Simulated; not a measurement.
## Single-point calculation, with input and output: MoSe2

MoSe2 (6 atoms in the cell), computed with DFT, PBEsol, plane waves, PAW, no spin polarisation.

The structure derives from an entry of the Crystallography Open Database.

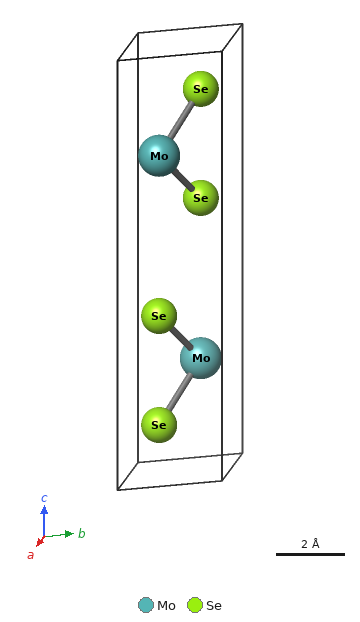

Fig. 1: The input geometry (ball-and-stick view of the cell of the calculation, seen slightly off an axis). An atom can appear more than once, as a periodic image. Near neighbours in the periodic cell (some may lie outside the picture): Mo has 6 Se at 2.52 Å; Se has 3 Mo at 2.52 Å.

**Input file**
```yaml
crystal:
  lattice:
    - [3.2693322436, 0.0, 0.0]
    - [-1.6346661218, 2.8313247764, 0.0]
    - [0.0, 0.0, 13.1091991856]
  atoms:
    - { symbol: Mo, position: [0.3333333333, 0.6666666667, 0.25] }
    - { symbol: Mo, position: [0.6666666667, 0.3333333333, 0.75] }
    - { symbol: Se, position: [0.3333333333, 0.6666666667, 0.6230427511] }
    - { symbol: Se, position: [0.6666666667, 0.3333333333, 0.1230427511] }
    - { symbol: Se, position: [0.3333333333, 0.6666666667, 0.8769572489] }
    - { symbol: Se, position: [0.6666666667, 0.3333333333, 0.3769572489] }
basis:
  ecutwfc: 420
  precision: f64
kpoints:
  mp_grid: { grid: [12, 12, 2] }
hamiltonian:
  xc: pbesol
scf:
  occupations: { method: gaussian, width: 0.02 }
  eigensolver: { kind: davidson }
output:
  forces: true
  eigenvalues: true
  stress: true
```

Machine: 2 threads of Intel Xeon (Granite Rapids), 192 GiB of memory available, shared host.

Run as:
```bash
dft run input.yaml --threads 2 --pin off --max-ram 5120MiB --backend cpu --events-out ev --progress --plain --runs-dir out
```

**Output**
```
Engine: dft, x86_64-unknown-linux-gnu
Pseudopotentials: kind: paw
Pseudopotential: Mo, paw, valence charge 14, recommended cutoff 420 eV (normal), Mo.paw
Pseudopotential: Se, paw, valence charge 16, recommended cutoff 420 eV (normal), Se.paw
Functional definition: PBEsol
  exchange = pbesol_x
  correlation = pbesol_c
Crystal: 6 atoms, lattice volume = 121.346 Å³
Basis set: ecut = 420 eV, 2419 PW (Γ), exchange–correlation on 48×48×180 points (8 copies of the dense FFT grid, shifted against one another)
Bands: 56, of which v1, the nominal top of the filled ones, is band 46 counted from 1 (45 counted from 0)
Symmetry: 24 space group operations
Space group: P63/mmc (ITA 194), of the structure as read, at distance tolerance 5.0e-5 Å
k-points: 38 of 288
Non-local potential: Mo, projectors of the file, l = 0: 3, l = 1: 2, l = 2: 2, l = 3: 1
Non-local potential: Se, projectors of the file, l = 0: 2, l = 1: 2, l = 2: 3, l = 3: 1
PAW form: soft (Blöchl's): semilocal exchange-correlation on the pseudo side does not see the compensation charge
PAW frozen core: Mo, regenerated for the run's functional, and the local potential with it (the file was generated under x = pbe(κ = 0.804, μ = 0.2195149727645171), c = pbe(β = 0.06672455060314922))
PAW frozen core: Se, regenerated for the run's functional, and the local potential with it (the file was generated under x = pbe(κ = 0.804, μ = 0.2195149727645171), c = pbe(β = 0.06672455060314922))
PAW one-centre angular grid: Mo, 590 points (default); XC on 64 Gauss nodes
PAW one-centre angular grid: Se, 590 points (default); XC on 64 Gauss nodes
Initial density: superposition of atomic densities (neutral atoms: chi_scale 0, normalization atom), corrected by the library's trained network
Initial wavefunctions: pseudopotential atomic-orbital guess
Functional: x = pbesol(κ = 0.804, μ = 0.12345679012345678), c = pbesol(β = 0.046)
SCF iter   1: F=—  HF=-31496.074271 eV  |F-HF|=—  |Δ(HF+E_count)|=         —  Δρ=5.65e-3  dr2=1.90e-2  ethr=1.77e-3  ⟨swp⟩=6.3  Hψ=8013  notcnv=0
preconditioner: auto → Resta (q_TF=auto, 2.605 Å⁻¹)  ε∞=6.4  [insulator: Δε(μ)=0.906 eV  Ē_g=8.677 eV  σ=0.020 eV  W_gap=1.00  n_scr=40 (ndim 8)  ℏωp=20.2 eV  f_vac=0.052  D(μ)=0.00/eV (n_scr^D=0)  ε∞_Penn≈6.4]
SCF iter   2: F=—  HF=-31496.077132 eV  |F-HF|=—  |Δ(HF+E_count)|=   2.86e-3  Δρ=2.97e-3  dr2=4.71e-3  ethr=2.07e-5  ⟨swp⟩=3.8  Hψ=5063  notcnv=0
SCF iter   3: F=—  HF=-31496.078814 eV  |F-HF|=—  |Δ(HF+E_count)|=   1.68e-3  Δρ=1.53e-3  dr2=1.00e-3  ethr=5.12e-6  ⟨swp⟩=3.2  Hψ=4271  notcnv=0
automatic band count: iteration 3 solves 52 bands in place of 56: the levels show a gap, and the empty bands left out lie too high to hold charge; the band table lists the bands solved (type scf.n_extra_bands for more)
iter 4 solved again at ethr=4.45e-8 eV; its pass at ethr=1.09e-6 eV (dr2=4.10e-5 eV) is discarded
SCF iter   4: F=—  HF=-31496.079498 eV  |F-HF|=—  |Δ(HF+E_count)|=   6.84e-4  Δρ=2.07e-4  dr2=4.12e-5  ethr=4.45e-8  ⟨swp⟩=3.6  Hψ=8861  notcnv=0
SCF iter   5: F=—  HF=-31496.079455 eV  |F-HF|=—  |Δ(HF+E_count)|=   4.25e-5  Δρ=9.46e-5  dr2=2.13e-5  ethr=4.45e-8  ⟨swp⟩=3.7  Hψ=5209  notcnv=0
SCF iter   6: F=—  HF=-31496.079460 eV  |F-HF|=—  |Δ(HF+E_count)|=   4.64e-6  Δρ=3.17e-5  dr2=2.11e-6  ethr=2.31e-8  ⟨swp⟩=4.3  Hψ=4295  notcnv=0
SCF iter   7: F=-31496.079460 eV  HF=-31496.079460 eV  |F-HF|=4.51e-8  |Δ(HF+E_count)|=   2.18e-7  Δρ=5.67e-6  dr2=6.03e-8  ethr=2.29e-9  ⟨swp⟩=3.8  Hψ=4104  notcnv=0
SCF 1 converged in 7 iterations: F = -31496.079460 eV  dr2 = 6.03e-8
  Residual-converged pass: ⟨swp⟩=3.8  Hψ=5507  notcnv=0  max |occ|·‖R‖ = 6.6e-6 eV (tolerance 6.7e-6 eV)  dr2=5.90e-8  dr2_onsite=4.06e-9  max |Δocc| = 8.0e-232
  greatest PAW one-centre occupation: 1.000 electrons in one spin orbital (limit 2), on the Se atom at site 5 (counted from 0), in its partial waves of l = 2
```

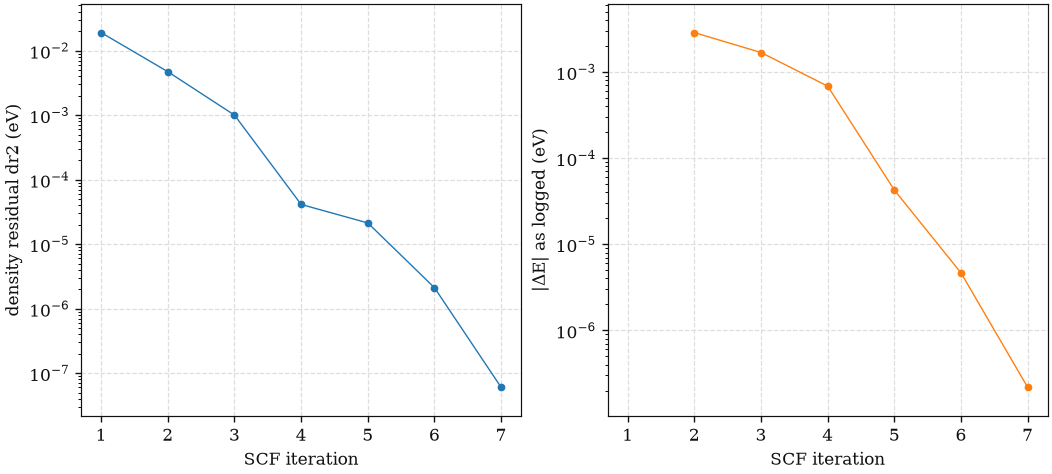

Fig. 2: Convergence of the self-consistent field: density residual dr2 and size of the energy change against the SCF iteration. The residual falls at every step.

```
SCF converged after 7 iterations
Free energy (F): -31496.079460 eV
Harris-Foulkes:  -31496.079460 eV  (|F-HF|=4.51e-8)
Internal energy: -31496.079460 eV  (E = F + TS)
E sigma→0 (E₀):  -31496.079460 eV
Fermi energy:    12.633651 eV
--- Per-component energies (eV) ---
  E_band       = -1645.157652
  E_kinetic    = 1360.559882
  E_local      = -12048.355741  (includes V_loc(G=0)·N_el)
  E_nonlocal   = -2079.587569
  E_hartree    = 5697.612845
  E_xc         = -780.684351
  E_vxc        = -852.683462  (∫ρ·V_xc dr)
  E_paw        = -13759.773546  (= ΣΔE_a)
  E_vpaw       = 579.671009  (= ΣTr[D̂ρ^β])
  E_aug_tail   = -0.002335  (compensation charges beyond the density's cutoff)
  E_ewald      = -9890.301047
  E_core_change = 4.452400  (= ΣΔE_core)
  E_smearing   = -0.000000  (= −TS)
  E_closure    = -0.000000  (closes the sum)
  Σ components = -31496.079460   (vs F -31496.079460, Δ=0.00e0)
--- Forces (eV/Å), atoms counted from 1 ---
  atom   1  Mo    -0.00000000    -0.00000000     0.00000000
  atom   2  Mo     0.00000000     0.00000000     0.00000000
  atom   3  Se    -0.00000000    -0.00000000     0.00049614
  atom   4  Se    -0.00000000     0.00000000     0.00049614
  atom   5  Se    -0.00000000    -0.00000000    -0.00049614
  atom   6  Se     0.00000000     0.00000000    -0.00049614
  max |Σ_I F_I| component: 1.62e-17 eV/Å
--- Stress (GPa, compression-positive) ---
        0.004395       0.000000       0.000000
        0.000000       0.004395       0.000000
        0.000000       0.000000       0.035071
  P = ⅓ Tr σ = 0.0146 GPa (0.146 kbar)
--- Band table (eV; the first three rows and the last of 38) ---
  k-point 0: bands = ["-48.8181", "-48.8181", "-35.5465", "-35.5465", "-35.5465", "-35.5465", "-35.5461", "-35.5461", "-35.5461", "-35.5461", "-35.5093", "-35.5093", "-35.5091", "-35.5091", "-35.5083", "-35.5083", "-35.5081", "-35.5081", "-35.4949", "-35.4946", "-35.4927", "-35.4924", "-23.0256", "-23.0256", "-22.8080", "-22.8080", "-22.8080", "-22.8080", "-2.6424", "-2.3955", "-1.6680", "-1.2933", "5.7573", "6.7865", "8.8577", "9.7162", "9.7162", "9.7285", "9.7285", "10.7288", "10.7288", "10.7662", "10.7662", "11.0883", "11.2899", "12.1784", "14.8109", "14.8109", "14.8677", "14.8677", "15.0096", "15.0096"]
  k-point 1: bands = ["-48.8181", "-48.8181", "-35.5465", "-35.5465", "-35.5465", "-35.5465", "-35.5461", "-35.5461", "-35.5461", "-35.5461", "-35.5092", "-35.5092", "-35.5092", "-35.5092", "-35.5082", "-35.5082", "-35.5082", "-35.5082", "-35.4947", "-35.4947", "-35.4925", "-35.4925", "-23.0256", "-23.0256", "-22.8080", "-22.8080", "-22.8080", "-22.8080", "-2.5391", "-2.5391", "-1.4619", "-1.4619", "6.1777", "6.1777", "9.7222", "9.7222", "9.7222", "9.7222", "9.8174", "9.8174", "10.7475", "10.7475", "10.7475", "10.7475", "11.9768", "11.9768", "14.8284", "14.8284", "14.8284", "14.8284", "15.1045", "15.1045"]
  k-point 2: bands = ["-48.8163", "-48.8163", "-35.5464", "-35.5464", "-35.5462", "-35.5462", "-35.5462", "-35.5461", "-35.5458", "-35.5458", "-35.5094", "-35.5094", "-35.5092", "-35.5092", "-35.5085", "-35.5084", "-35.5083", "-35.5082", "-35.4947", "-35.4945", "-35.4925", "-35.4923", "-23.0213", "-23.0212", "-22.8278", "-22.8277", "-22.8125", "-22.8125", "-2.5421", "-2.2969", "-1.6087", "-1.2433", "5.8795", "6.9070", "8.7410", "9.4558", "9.4778", "9.8139", "9.8315", "10.2512", "10.5628", "10.6057", "10.7606", "11.1140", "11.5313", "12.0361", "14.5669", "14.5888", "14.6480", "14.7628", "14.8428", "14.9403"]
  k-point 37: bands = ["-48.7885", "-48.7885", "-35.5443", "-35.5443", "-35.5434", "-35.5434", "-35.5432", "-35.5432", "-35.5431", "-35.5431", "-35.5110", "-35.5110", "-35.5102", "-35.5102", "-35.5095", "-35.5095", "-35.5088", "-35.5088", "-35.4923", "-35.4923", "-35.4898", "-35.4898", "-23.0261", "-23.0261", "-22.9893", "-22.9893", "-22.9526", "-22.9526", "-0.3521", "-0.3521", "-0.2899", "-0.2899", "6.6515", "6.6515", "7.1672", "7.1672", "7.7573", "7.7573", "8.1958", "8.1958", "9.0102", "9.0102", "9.6638", "9.6638", "11.8435", "11.8435", "13.4489", "13.4489", "14.3604", "14.3604", "15.0391", "15.0391"]
```

**Key numbers**

| quantity | value |
| --- | --- |
| outcome | converged |
| space group (tolerance 0.01 Å) | P6₃/mmc (194) |
| electrons treated | 92 |
| free energy | −31496.0795 eV |
| Fermi energy | 12.634 eV |
| gap on the k-point mesh | 0.91 eV |
| pressure | 0.01 GPa |
| largest force (length of the vector) | under 0.001 eV/Å |
| wall time | 5.3 s (CPU time 10 s) |
| peak memory | 0.54 GiB |

**Notes**

Settings chosen away from the usual ones: scf.eigensolver.kind set to davidson; basis.precision set to f64.
